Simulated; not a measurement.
## Run report: CuSn3, single-point calculation

The run: single-point calculation of CuSn3 (P1, 4 atoms in the cell). Method and program: DFT PBEsol, scalar-relativistic, plane waves, PAW, no spin polarisation.

The structure derives from a Materials Project entry. It belongs to a series of runs on one base structure; here: all atoms moved at random, sigma 0.4 A a component, cell strained at random, sigma 0.03. Figures and captions count atoms from 1; the log counts them from 0 in places.

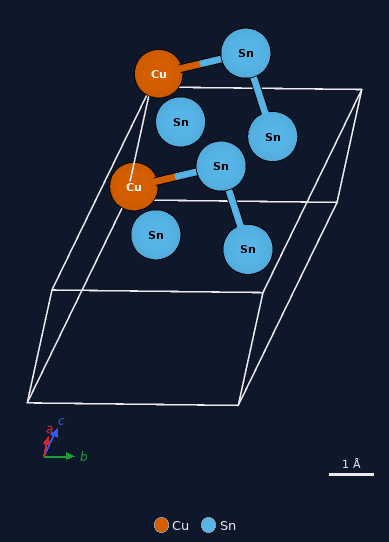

The input geometry (ball-and-stick view of the cell of the calculation, set on other vectors, repeated 2 × 1 × 1, seen at an oblique angle). An atom can appear more than once, as a periodic image.

The input:
```yaml
crystal:
  lattice:
    - [-2.3083466611, 2.3805014305, 4.1235996517]
    - [2.4994693047, -2.2371548404, 4.1497046584]
    - [2.3394351184, 2.2682432977, -4.0452745617]
  atoms:
    - { symbol: Cu, position: [0.0402226559, 0.0126797174, 0.0958473327] }
    - { symbol: Sn, position: [0.7827759429, 0.3319693846, 0.5115378194] }
    - { symbol: Sn, position: [0.2606598355, 0.725368058, 0.6060956829] }
    - { symbol: Sn, position: [0.4163415657, 0.42998284, -0.2134808349] }
basis:
  ecutwfc: 420
kpoints:
  mp_grid: { grid: [10, 10, 10] }
hamiltonian:
  xc: pbesol
scf:
  occupations: { method: gaussian, width: 0.15 }
output:
  forces: true
  stress: true
  eigenvalues: true
  write_density: true
  write_potential: true
  elf: true
  volumetric_format: npy
```

Hardware: 2 threads of Intel Xeon (Sapphire Rapids), 32 GiB of memory available, shared host.

Launched with:
```bash
dft run input.yaml --threads 2 --pin off --max-ram 5120MiB --backend cpu --events-out ev --progress --plain --runs-dir out
```

The program's output:
```
Engine: dft, x86_64-unknown-linux-gnu
Pseudopotentials: kind: paw
Pseudopotential: Cu, paw, valence charge 19, recommended cutoff 420 eV (normal), Cu.paw
Pseudopotential: Sn, paw, valence charge 14, recommended cutoff 420 eV (normal), Sn.paw
Functional definition: PBEsol
  exchange = pbesol_x
  correlation = pbesol_c
Crystal: 4 atoms, lattice volume = 92.976 Å³
Basis set: ecut = 420 eV, 1817 PW (Γ), exchange–correlation on 72×72×72 points (8 copies of the dense FFT grid, shifted against one another)
Bands: 37, of which v1, the nominal top of the filled ones, is band 31 counted from 1 (30 counted from 0)
Symmetry: 1 space group operations
Space group: P1 (ITA 1), of the structure as read, at distance tolerance 4.5e-5 Å
k-points: 504 of 1000 (time reversal used)
Non-local potential: Cu, projectors of the file, l = 0: 3, l = 1: 2, l = 2: 3, l = 3: 1
Non-local potential: Sn, projectors of the file, l = 0: 2, l = 1: 2, l = 2: 2, l = 3: 2
PAW form: soft (Blöchl's): semilocal exchange-correlation on the pseudo side does not see the compensation charge
PAW frozen core: Cu, regenerated for the run's functional, and the local potential with it (the file was generated under x = pbe(κ = 0.804, μ = 0.2195149727645171), c = pbe(β = 0.06672455060314922))
PAW frozen core: Sn, regenerated for the run's functional, and the local potential with it (the file was generated under x = pbe(κ = 0.804, μ = 0.2195149727645171), c = pbe(β = 0.06672455060314922))
PAW one-centre angular grid: Cu, 590 points (default); XC on 64 Gauss nodes
PAW one-centre angular grid: Sn, 590 points (default); XC on 64 Gauss nodes
Initial density: superposition of atomic densities (neutral atoms: chi_scale 0, normalization atom), corrected by the library's trained network
Initial wavefunctions: pseudopotential atomic-orbital guess
Functional: x = pbesol(κ = 0.804, μ = 0.12345679012345678), c = pbesol(β = 0.046)
SCF iter   1: F=—  HF=-24431.742743 eV  |F-HF|=—  |Δ(HF+E_count)|=         —  Δρ=8.36e-3  dr2=4.36e-2  ethr=1.77e-3  ⟨swp⟩=7.2  Hψ=92358  notcnv=0  defer=3
preconditioner: auto → Kerker (q_TF=auto, 2.543 Å⁻¹)  [metal: Δε(μ)=0.008 eV  Ē_g=17.451 eV  σ=0.150 eV  W_gap=0.03  n_scr=22 (ndim 8)  ℏωp=28.0 eV  f_vac=0.006  D(μ)=1.82/eV (n_scr^D=12)]
SCF iter   2: F=—  HF=-24431.734144 eV  |F-HF|=—  |Δ(HF+E_count)|=   8.60e-3  Δρ=1.93e-3  dr2=3.84e-3  ethr=7.14e-5  ⟨swp⟩=2.0  Hψ=26260  notcnv=0  defer=3
SCF iter   3: F=—  HF=-24431.733169 eV  |F-HF|=—  |Δ(HF+E_count)|=   9.76e-4  Δρ=1.32e-3  dr2=1.89e-3  ethr=6.30e-6  ⟨swp⟩=3.0  Hψ=35469  notcnv=0  defer=3
SCF iter   4: F=—  HF=-24431.732785 eV  |F-HF|=—  |Δ(HF+E_count)|=   3.83e-4  Δρ=2.95e-4  dr2=1.49e-4  ethr=3.10e-6  ⟨swp⟩=2.8  Hψ=31235  notcnv=0  defer=3
SCF iter   5: F=—  HF=-24431.732771 eV  |F-HF|=—  |Δ(HF+E_count)|=   1.46e-5  Δρ=1.21e-4  dr2=2.22e-5  ethr=2.44e-7  ⟨swp⟩=2.0  Hψ=22550  notcnv=0  defer=3
SCF iter   6: F=—  HF=-24431.732771 eV  |F-HF|=—  |Δ(HF+E_count)|=   2.01e-7  Δρ=2.53e-5  dr2=1.17e-6  ethr=3.63e-8  ⟨swp⟩=2.0  Hψ=23344  notcnv=0  defer=3
SCF iter   7: F=—  HF=-24431.732771 eV  |F-HF|=—  |Δ(HF+E_count)|=   1.64e-8  Δρ=1.47e-5  dr2=3.06e-7  ethr=1.91e-9  ⟨swp⟩=2.0  Hψ=33365  notcnv=0  defer=3
SCF iter   8: F=-24431.732771 eV  HF=-24431.732771 eV  |F-HF|=2.03e-8  |Δ(HF+E_count)|=   2.16e-8  Δρ=3.49e-6  dr2=2.81e-8  ethr=1.64e-10  ⟨swp⟩=14.4  Hψ=137222  notcnv=0
SCF 1 converged in 8 iterations: F = -24431.732771 eV  dr2 = 2.81e-8
  greatest PAW one-centre occupation: 1.000 electrons in one spin orbital (limit 2), on the Cu atom at site 0 (counted from 0), in its partial waves of l = 0
SCF converged after 8 iterations
Free energy (F): -24431.732771 eV
Harris-Foulkes:  -24431.732771 eV  (|F-HF|=2.03e-8)
Internal energy: -24431.712341 eV  (E = F + TS)
E sigma→0 (E₀):  -24431.722556 eV
Entropy (-TS):   -0.020430 eV (-5.108 meV/atom)
Fermi energy:    11.469512 eV
--- Per-component energies (eV) ---
  E_band       = -697.583562
  E_kinetic    = 873.294479
  E_local      = -8230.517894  (includes V_loc(G=0)·N_el)
  E_nonlocal   = 307.739527
  E_hartree    = 4142.045340
  E_xc         = -1231.268529
  E_vxc        = -411.499984  (∫ρ·V_xc dr)
  E_paw        = -13825.480479  (= ΣΔE_a)
  E_vpaw       = -1520.694162  (= ΣTr[D̂ρ^β])
  E_aug_tail   = 0.000252  (compensation charges beyond the density's cutoff)
  E_ewald      = -6468.585758
  E_core_change = 1.060721  (= ΣΔE_core)
  E_smearing   = -0.020430  (= −TS)
  E_closure    = -0.000000  (closes the sum)
  Σ components = -24431.732771   (vs F -24431.732771, Δ=0.00e0)
--- Forces (eV/Å), atoms counted from 1 ---
  atom   1  Cu    -1.39360362    -0.93888799    -0.42327608
  atom   2  Sn    -0.25319691    -0.71062995    -0.35902825
  atom   3  Sn     6.42962216   -12.80026766    11.87123516
  atom   4  Sn    -4.78281986    14.44982517   -11.08894811
  max |Σ_I F_I| component: 3.96e-5 eV/Å
--- Stress (GPa, compression-positive) ---
        8.968128     -15.005238      11.216023
      -15.005239      33.540992     -22.084462
       11.216023     -22.084462      30.458828
  P = ⅓ Tr σ = 24.3226 GPa (243.226 kbar)
--- Band table (eV; the first three rows and the last of 504) ---
  k-point 0: bands = ["-100.8803", "-58.5516", "-58.3993", "-58.3186", "-12.6072", "-11.5344", "-11.4780", "-10.6747", "-10.6121", "-10.3868", "-10.3530", "-10.1044", "-10.0792", "-10.0556", "-10.0423", "-10.0043", "-9.9850", "-9.9639", "-9.6303", "-0.6974", "6.1783", "7.0703", "7.2769", "7.9475", "8.3475", "8.5384", "9.0593", "9.4271", "9.9972", "10.4405", "11.0347", "11.4081", "11.9601", "12.3866", "12.9168", "15.2131", "15.7599"]
  k-point 1: bands = ["-100.8803", "-58.5516", "-58.3993", "-58.3186", "-12.6072", "-11.5340", "-11.4778", "-10.6747", "-10.6096", "-10.3854", "-10.3551", "-10.1028", "-10.0791", "-10.0556", "-10.0435", "-10.0046", "-9.9837", "-9.9653", "-9.6320", "-0.5974", "5.9090", "7.0267", "7.1733", "7.8966", "8.3448", "8.5500", "8.9725", "9.2636", "9.5886", "10.2890", "11.1322", "11.7794", "12.4214", "12.6673", "13.5893", "14.6084", "15.7616"]
  k-point 2: bands = ["-100.8803", "-58.5516", "-58.3993", "-58.3186", "-12.6070", "-11.5331", "-11.4771", "-10.6747", "-10.6031", "-10.3821", "-10.3606", "-10.0986", "-10.0806", "-10.0537", "-10.0460", "-10.0055", "-9.9813", "-9.9692", "-9.6361", "-0.3114", "5.3923", "6.7169", "6.9136", "7.6791", "8.3887", "8.6112", "8.7843", "8.9528", "9.0511", "10.0497", "11.0855", "12.3181", "13.1759", "13.6522", "14.5673", "15.1730", "16.4387"]
  k-point 503: bands = ["-100.8803", "-58.5516", "-58.3993", "-58.3186", "-12.5976", "-11.5399", "-11.4864", "-10.6850", "-10.6695", "-10.3836", "-10.3615", "-10.0999", "-10.0566", "-10.0263", "-9.9978", "-9.9899", "-9.9752", "-9.9666", "-9.6479", "0.5232", "2.4529", "5.9035", "7.9296", "8.2647", "8.4709", "8.5690", "8.6257", "8.8636", "9.0085", "9.5695", "13.5771", "14.1264", "15.2402", "15.6557", "15.9951", "17.0380", "17.7435"]
```

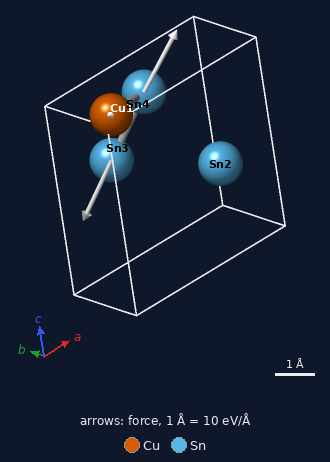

Forces on the atoms as white arrows (ball-and-stick view of the cell of the calculation, set on other vectors, seen slightly off an axis; atoms are numbered from 1 in the order of the input); the smallest are left out. The largest act on Sn4 (18.83 eV/Å); Sn3 (18.60 eV/Å). The geometry is not a stationary point of this energy.

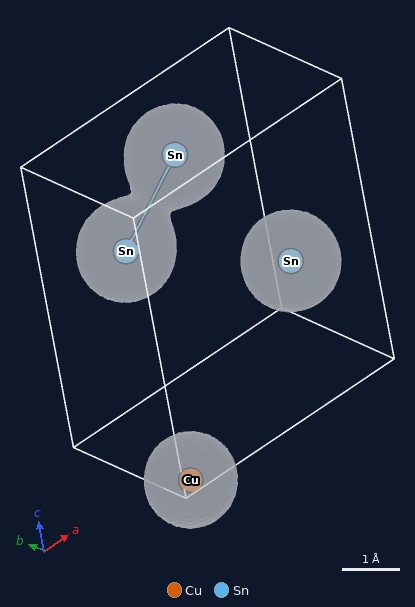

Isosurface of the valence charge density (pseudo) at 0.8 e/Å³ (grey), seen slightly off an axis. Sticks mark near contacts. The outline is the cell set on symmetry axes. At this value the density breaks into separate islands; it holds about 75 % of the electrons treated as valence (semicore included). It is pinched off along the Cu–Sn (2.40 Å) contacts. On the grid the lowest density along these lines, outside the cores, is 1 e/Å³ (Sn–Sn, 2.06 Å) and 0.47 e/Å³ (Cu–Sn, 2.40 Å). In a PAW calculation such maps are meaningful between the atoms, not at the nuclei.

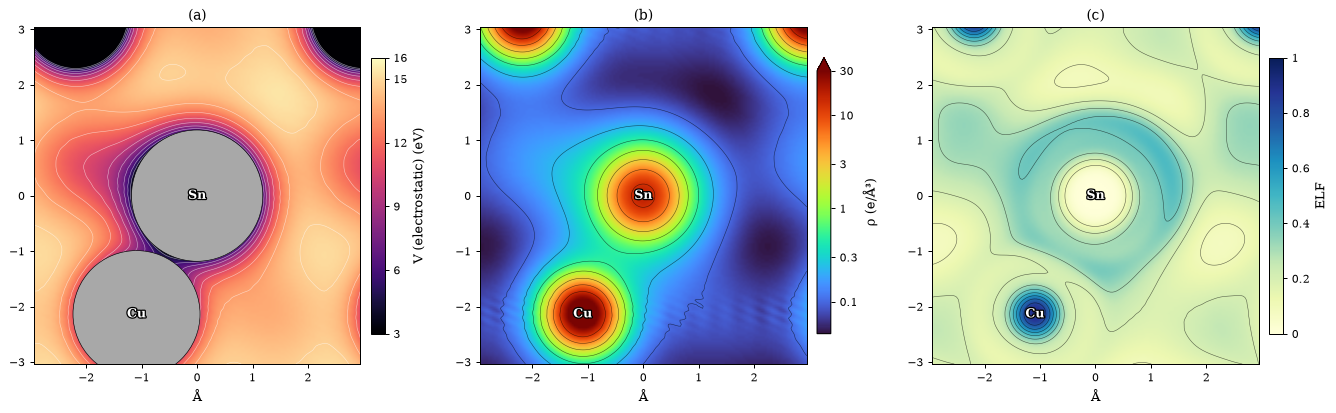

(a) electrostatic potential (local pseudopotential plus Hartree) felt by an electron; (b) valence charge density (pseudo); (c) ELF on the (11̄0) plane of the conventional cell. Grey discs, where drawn, cover atomic cores. Cu–Sn (2.40 Å): ρ is about 0.47 e/Å³ halfway; the ELF is about 0.35 at the midpoint, as expected for nearly free electrons, as in a simple metal. Away from the nuclei the density in this plane falls to 0.05 e/Å³ at its lowest. The strong features right at Cu lie inside the PAW spheres (semicore, d or f shells) and say nothing about bonding. Outside the cores the potential energy rises away from the atoms and is highest about 2.1 Å from the nearest atoms; outside the discs it spans about 12 eV, and its zero is arbitrary.

Results in brief:

| quantity | value |
| --- | --- |
| outcome | converged |
| space group (tolerance 0.01 Å) | P1 (1) |
| electrons treated | 61 |
| free energy | −24431.7328 eV |
| Fermi energy | 11.470 eV |
| gap on the k-point mesh | none (metallic) |
| pressure | 24.32 GPa |
| largest force (length of the vector) | 18.832 eV/Å |
| wall time | 80 s (CPU time 2.6 min) |
| peak memory | 1.4 GiB |
